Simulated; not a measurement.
**What a change does: single-point calculation on C6H**

System: C6H (slab, 14 atoms in the cell).
Method of the first run: DFT PBE, scalar-relativistic, plane waves, PAW, PAW set soft_1, no spin polarisation.

The structure derives from a Materials Project entry. Text and figures count atoms from 1; the logs count them from 0 in places.

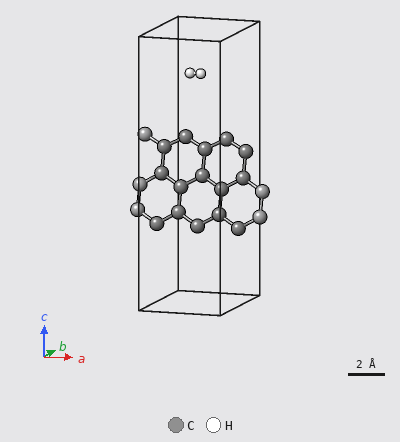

Fig. 1: The structure as given in the input (ball-and-stick view of the cell of the calculation, with the vacuum cut short, seen slightly off an axis; neighbours outside the cell are drawn fainter). An atom can appear more than once, as a periodic image. Near neighbours in the periodic cell (some may lie outside the picture): C has 2 C at 1.38 to 1.42 Å; C has 3 C at 1.38 to 1.49 Å; H has 1 H at 0.65 Å.

## The input, the first run
```yaml
crystal:
  lattice:
    - [4.9326910638, 0.0, 0.0]
    - [-1.233172766, 8.7858796651, 0.0]
    - [0.0, 0.0, 22.7907133841]
  atoms:
    - { symbol: C, position: [0.0197005045, 0.0788020181, 0.1755100831] }
    - { symbol: C, position: [0.5197005045, 0.0788020181, 0.1755100831] }
    - { symbol: C, position: [0.2746256306, 0.0985025226, 0.2058124647] }
    - { symbol: C, position: [0.7746256306, 0.0985025226, 0.2058124647] }
    - { symbol: C, position: [0.2844758829, 0.1379035317, 0.2664172279] }
    - { symbol: C, position: [0.7844758829, 0.1379035317, 0.2664172279] }
    - { symbol: C, position: [0.0392967069, 0.1571967486, 0.2959398808] }
    - { symbol: C, position: [0.5392967069, 0.1571967486, 0.2959398808] }
    - { symbol: C, position: [0.0496769807, 0.1987213712, 0.3592739175] }
    - { symbol: C, position: [0.5496769807, 0.1987213712, 0.3592739175] }
    - { symbol: C, position: [0.3040736564, 0.2163109051, 0.3857147091] }
    - { symbol: C, position: [0.8040736564, 0.2163109051, 0.3857147091] }
    - { symbol: H, position: [0.3609883624, 1.2075161382, 0.5436737839] }
    - { symbol: H, position: [0.4927622747, 1.2075161382, 0.5436737839] }
basis:
  ecutwfc: 420
kpoints:
  mp_grid: { grid: [6, 3, 1] }
hamiltonian:
  xc: pbe
  pseudopotentials: { kind: paw, paw: { folder: soft_1 } }
scf:
  occupations: { method: gaussian, width: 0.1 }
output:
  forces: true
  eigenvalues: true
efield:
  axis: 3
  dipole_correction: true
  ramp_width: 0.04
```

Launched with:
```bash
dft run input.yaml --threads 1 --pin off --max-ram 3072MiB --backend cpu --events-out ev --progress --plain --runs-dir out
```

Hardware: 1 thread of Arm Neoverse V2, 24 GiB of memory available, shared host.

## Output, shortened to warnings, some set-up lines, iterations and results (the first run)
```
Basis set: ecut = 420 eV, 19263 PW (Γ), exchange–correlation on 72×120×320 points (8 copies of the dense FFT grid, shifted against one another)
Symmetry: 1 space group operations
k-points: 10 of 18 (time reversal used)
[...]
SCF iter   1: F=—  HF=-3037.039072 eV  |F-HF|=—  |Δ(HF+E_count)|=         —  Δρ=4.40e-2  dr2=1.90e1  ethr=3.10e-3  p=-0.000 e·Å  D=-2.88e-7 V/Å  ΔV_dip=0.00 eV  …
SCF iter   2: F=—  HF=-3030.156951 eV  |F-HF|=—  |Δ(HF+E_count)|=    6.88e0  Δρ=1.24e-2  dr2=2.00e0  ethr=3.10e-3  p=0.142 e·Å  D=2.61e-2 V/Å  ΔV_dip=-0.59 eV  …
SCF iter   3: F=—  HF=-3030.081174 eV  |F-HF|=—  |Δ(HF+E_count)|=   7.58e-2  Δρ=3.80e-3  dr2=4.12e-1  ethr=3.10e-3  p=0.078 e·Å  D=1.43e-2 V/Å  ΔV_dip=-0.33 eV  …
SCF iter   4: F=—  HF=-3030.032817 eV  |F-HF|=—  |Δ(HF+E_count)|=   4.84e-2  Δρ=2.70e-3  dr2=2.30e-1  ethr=8.23e-4  p=0.096 e·Å  D=1.76e-2 V/Å  ΔV_dip=-0.40 eV  …
SCF iter   5: F=—  HF=-3030.011873 eV  |F-HF|=—  |Δ(HF+E_count)|=   2.09e-2  Δρ=1.33e-3  dr2=4.41e-2  ethr=4.59e-4  p=0.092 e·Å  D=1.69e-2 V/Å  ΔV_dip=-0.39 eV  …
SCF iter   6: F=—  HF=-3030.005635 eV  |F-HF|=—  |Δ(HF+E_count)|=   6.24e-3  Δρ=9.74e-4  dr2=1.94e-2  ethr=8.81e-5  p=0.091 e·Å  D=1.67e-2 V/Å  ΔV_dip=-0.38 eV  …
SCF iter   7: F=—  HF=-3030.004704 eV  |F-HF|=—  |Δ(HF+E_count)|=   9.31e-4  Δρ=3.59e-4  dr2=2.18e-3  ethr=3.87e-5  p=0.090 e·Å  D=1.65e-2 V/Å  ΔV_dip=-0.38 eV  …
SCF iter   8: F=—  HF=-3030.004491 eV  |F-HF|=—  |Δ(HF+E_count)|=   2.12e-4  Δρ=1.68e-4  dr2=3.07e-4  ethr=4.36e-6  p=0.090 e·Å  D=1.66e-2 V/Å  ΔV_dip=-0.38 eV  …
SCF iter   9: F=—  HF=-3030.004512 eV  |F-HF|=—  |Δ(HF+E_count)|=   2.04e-5  Δρ=6.28e-5  dr2=7.68e-5  ethr=6.15e-7  p=0.091 e·Å  D=1.66e-2 V/Å  ΔV_dip=-0.38 eV  …
SCF iter  10: F=—  HF=-3030.004532 eV  |F-HF|=—  |Δ(HF+E_count)|=   2.02e-5  Δρ=3.33e-5  dr2=4.18e-5  ethr=1.54e-7  p=0.091 e·Å  D=1.66e-2 V/Å  ΔV_dip=-0.38 eV  …
SCF iter  11: F=—  HF=-3030.004532 eV  |F-HF|=—  |Δ(HF+E_count)|=   3.29e-7  Δρ=9.27e-6  dr2=2.17e-6  ethr=8.35e-8  p=0.091 e·Å  D=1.66e-2 V/Å  ΔV_dip=-0.38 eV  …
SCF iter  12: F=-3030.004534 eV  HF=-3030.004534 eV  |F-HF|=3.92e-7  |Δ(HF+E_count)|=   1.42e-6  Δρ=2.47e-6  dr2=5.81e-8  ethr=2.00e-10  p=0.091 e·Å  D=1.66e-2 V/Å  …
SCF 1 converged in 12 iterations: F = -3030.004534 eV  dr2 = 5.81e-8
SCF converged after 12 iterations
Free energy (F): -3030.004534 eV
Harris-Foulkes:  -3030.004534 eV  (|F-HF|=3.92e-7)
Internal energy: -3029.942657 eV  (E = F + TS)
E sigma→0 (E₀):  -3029.973596 eV
Entropy (-TS):   -0.061877 eV (-4.420 meV/atom)
Fermi energy:    -4.541984 eV
Dipole field:    D = 0.016628 V/Å  (p = 0.090764 e·Å, saw-weighted, corrected)
Work function:   Φ+ = 5.8915 eV   Φ− = 6.2705 eV
Levels:          The Fermi level and band energies are counted from a zero that moves with the ramp; work functions are not
--- Per-component energies (eV) ---
  E_band       = -619.045138
  E_kinetic    = 1064.617825
  E_local      = -15711.540224  (includes V_loc(G=0)·N_el)
  E_nonlocal   = 288.559801
  E_hartree    = 7267.691112
  E_xc         = -571.922395
  E_vxc        = -703.905266  (∫ρ·V_xc dr)
  E_paw        = -1200.530624  (= ΣΔE_a)
  E_vpaw       = -93.440920  (= ΣTr[D̂ρ^β])
  E_aug_tail   = -0.002374  (compensation charges beyond the density's cutoff)
  E_efield     = 0.000755  (sawtooth field / dipole correction)
  E_vefield    = 1.283530  (∫n·V_field dr)
  E_ewald      = 5833.183469
  E_smearing   = -0.061877  (= −TS)
  E_closure    = -0.000000  (closes the sum)
  Σ components = -3030.004534   (vs F -3030.004534, Δ=0.00e0)
--- Forces (eV/Å), atoms counted from 1 ---
  atom   1  C     -0.00149284     0.42095923     1.70326673
  atom   2  C      0.00152216     0.42131785     1.70504975
  atom   3  C     -0.00094536    -0.80250063    -3.20619799
  atom   4  C      0.00095337    -0.80171961    -3.20412480
  atom   5  C     -0.00445718     0.37930358     1.49236385
  atom   6  C      0.00346404     0.38007024     1.49429465
  atom   7  C      0.00329064    -0.00743298    -0.01570368
  atom   8  C     -0.00258162    -0.00552857    -0.00925367
  atom   9  C     -0.00094776     0.01078510     0.00599901
  atom  10  C      0.00050053     0.02101251     0.04885617
  atom  11  C     -0.01688857    -0.01056554    -0.02115347
  atom  12  C      0.01497438    -0.00607091     0.01333502
  atom  13  H     -4.85538020     0.00022155    -0.00480476
  atom  14  H      4.85798165     0.00007057    -0.00168466
  max |Σ_I F_I| component: 2.42e-4 eV/Å
```

The input of the second run differs as follows (lines with − go, lines with + come):
```diff
-    - { symbol: H, position: [0.3609883624, 1.2075161382, 0.5436737839] }
-    - { symbol: H, position: [0.4927622747, 1.2075161382, 0.5436737839] }
+    - { symbol: H, position: [0.333721299, 1.2075161382, 0.5173472715] }
+    - { symbol: H, position: [0.5200293381, 1.2075161382, 0.5173472715] }
```

Predict how the results change.

With the same functional and potentials, the second run lies 8.4 meV per atom higher. The largest force goes from 4.858 to 3.474 eV/Å. The work function goes from 5.89 to 5.82 eV. The SCF takes 15 iterations against 12.

## Output, shortened to warnings, some set-up lines, iterations and results (the second run)
```
Basis set: ecut = 420 eV, 19263 PW (Γ), exchange–correlation on 72×120×320 points (8 copies of the dense FFT grid, shifted against one another)
Symmetry: 1 space group operations
k-points: 10 of 18 (time reversal used)
[...]
SCF iter   1: F=—  HF=-3036.383033 eV  |F-HF|=—  |Δ(HF+E_count)|=         —  Δρ=4.17e-2  dr2=1.78e1  ethr=3.10e-3  p=-0.000 e·Å  D=-9.29e-8 V/Å  ΔV_dip=0.00 eV  …
SCF iter   2: F=—  HF=-3029.954749 eV  |F-HF|=—  |Δ(HF+E_count)|=    6.43e0  Δρ=1.14e-2  dr2=1.81e0  ethr=3.10e-3  p=0.211 e·Å  D=3.87e-2 V/Å  ΔV_dip=-0.88 eV  …
SCF iter   3: F=—  HF=-3029.966408 eV  |F-HF|=—  |Δ(HF+E_count)|=   1.17e-2  Δρ=3.82e-3  dr2=4.30e-1  ethr=3.10e-3  p=0.118 e·Å  D=2.15e-2 V/Å  ΔV_dip=-0.49 eV  …
SCF iter   4: F=—  HF=-3029.919991 eV  |F-HF|=—  |Δ(HF+E_count)|=   4.64e-2  Δρ=2.73e-3  dr2=2.19e-1  ethr=8.60e-4  p=0.104 e·Å  D=1.90e-2 V/Å  ΔV_dip=-0.43 eV  …
SCF iter   5: F=—  HF=-3029.895763 eV  |F-HF|=—  |Δ(HF+E_count)|=   2.42e-2  Δρ=1.41e-3  dr2=5.05e-2  ethr=4.37e-4  p=0.099 e·Å  D=1.82e-2 V/Å  ΔV_dip=-0.41 eV  …
[... 6 lines ...]
SCF iter  12: F=—  HF=-3029.887407 eV  |F-HF|=—  |Δ(HF+E_count)|=   3.67e-6  Δρ=4.29e-6  dr2=3.39e-7  ethr=8.15e-9  p=0.108 e·Å  D=1.98e-2 V/Å  ΔV_dip=-0.45 eV  …
SCF iter  13: F=—  HF=-3029.887408 eV  |F-HF|=—  |Δ(HF+E_count)|=   7.34e-7  Δρ=2.47e-6  dr2=1.43e-7  ethr=2.00e-10  p=0.108 e·Å  D=1.98e-2 V/Å  ΔV_dip=-0.45 eV  …
SCF iter  14: F=—  HF=-3029.887408 eV  |F-HF|=—  |Δ(HF+E_count)|=   8.33e-8  Δρ=2.12e-6  dr2=1.49e-7  ethr=2.00e-10  p=0.108 e·Å  D=1.98e-2 V/Å  ΔV_dip=-0.45 eV  …
SCF iter  15: F=-3029.887408 eV  HF=-3029.887408 eV  |F-HF|=7.82e-9  |Δ(HF+E_count)|=   8.50e-8  Δρ=9.62e-7  dr2=3.35e-8  ethr=2.00e-10  p=0.108 e·Å  D=1.98e-2 V/Å  …
SCF 1 converged in 15 iterations: F = -3029.887408 eV  dr2 = 3.35e-8
SCF converged after 15 iterations
Free energy (F): -3029.887408 eV
Harris-Foulkes:  -3029.887408 eV  (|F-HF|=7.82e-9)
Internal energy: -3029.824779 eV  (E = F + TS)
E sigma→0 (E₀):  -3029.856094 eV
Entropy (-TS):   -0.062629 eV (-4.473 meV/atom)
Fermi energy:    -4.511982 eV
Dipole field:    D = 0.019814 V/Å  (p = 0.108152 e·Å, saw-weighted, corrected)
Work function:   Φ+ = 5.8242 eV   Φ− = 6.2757 eV
Levels:          The Fermi level and band energies are counted from a zero that moves with the ramp; work functions are not
--- Per-component energies (eV) ---
  E_band       = -615.533010
  E_kinetic    = 1059.605891
  E_local      = -15835.728430  (includes V_loc(G=0)·N_el)
  E_nonlocal   = 288.016739
  E_hartree    = 7332.959053
  E_xc         = -570.297778
  E_vxc        = -701.828333  (∫ρ·V_xc dr)
  E_paw        = -1200.005333  (= ΣΔE_a)
  E_vpaw       = -92.770193  (= ΣTr[D̂ρ^β])
  E_aug_tail   = -0.001617  (compensation charges beyond the density's cutoff)
  E_efield     = 0.001071  (sawtooth field / dipole correction)
  E_vefield    = 1.256336  (∫n·V_field dr)
  E_ewald      = 5895.625625
  E_smearing   = -0.062629  (= −TS)
  E_closure    = -0.000000  (closes the sum)
  Σ components = -3029.887408   (vs F -3029.887408, Δ=0.00e0)
--- Forces (eV/Å), atoms counted from 1 ---
  atom   1  C     -0.00947611     0.41647657     1.67880846
  atom   2  C      0.00954498     0.41896064     1.69281096
  atom   3  C     -0.00661542    -0.80004187    -3.18557720
  atom   4  C      0.00706125    -0.79461061    -3.17071611
  atom   5  C     -0.03090598     0.37312687     1.47295404
  atom   6  C      0.02967556     0.37799202     1.48331089
  atom   7  C      0.01680506    -0.00704109    -0.02262980
  atom   8  C     -0.01774332     0.00870260     0.02624125
  atom   9  C     -0.00715204    -0.02123382    -0.13223620
  atom  10  C      0.00457639     0.05693486     0.18832905
  atom  11  C     -0.13454967    -0.02946860    -0.10533289
  atom  12  C      0.11083555    -0.00394930     0.10611463
  atom  13  H      3.47430660     0.00298668    -0.02917624
  atom  14  H     -3.44636290     0.00124636    -0.00301304
  max |Σ_I F_I| component: 1.12e-4 eV/Å
```

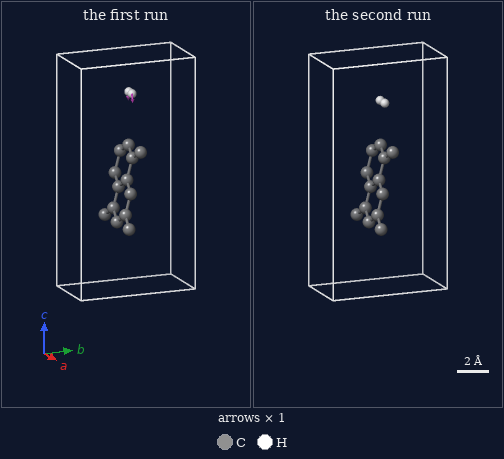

Fig. 2: The two input geometries at one scale (ball-and-stick view of the cell of the calculation, with the vacuum cut short, seen slightly off an axis). The pink arrows on the first give the shifts of the atoms relative to the cell, at true length. The largest moves, 0.61 Å, are those of H atoms. C stays in place. The cell doesn't change. Among the contacts that change: H–H 0.650 → 0.919 Å.

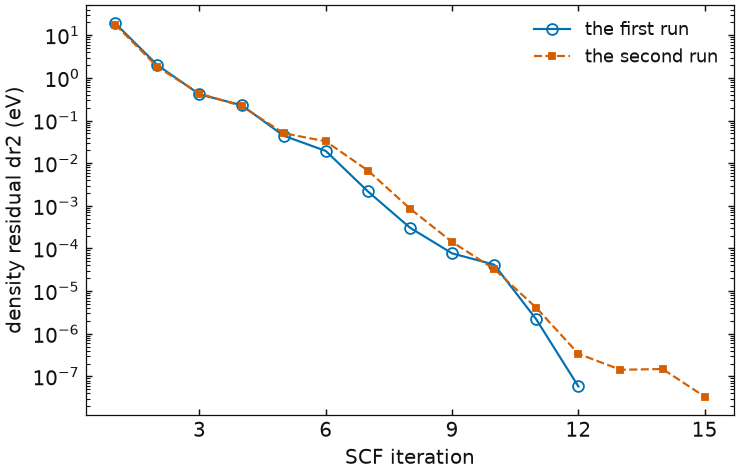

Fig. 3: Convergence of the two runs: density residual dr2 against the SCF iteration. The first run takes 12 iterations in all, and the second run takes 15.

## The two runs side by side

| quantity | the first run | the second run |
| --- | --- | --- |
| outcome | converged | converged |
| free energy per atom (eV) | −216.4289 | −216.4205 |
| energy per atom, smearing taken to zero (eV) | −216.4267 | −216.4183 |
| work function (eV) | 5.89 | 5.82 |
| largest force (eV/Å) | 4.858 | 3.474 |
| SCF iterations | 12 | 15 |
| irreducible k-points | 10 | 10 |
| plane waves at Γ | 19263 | 19263 |
| wall time (shared host) | 49 s | 61 s |
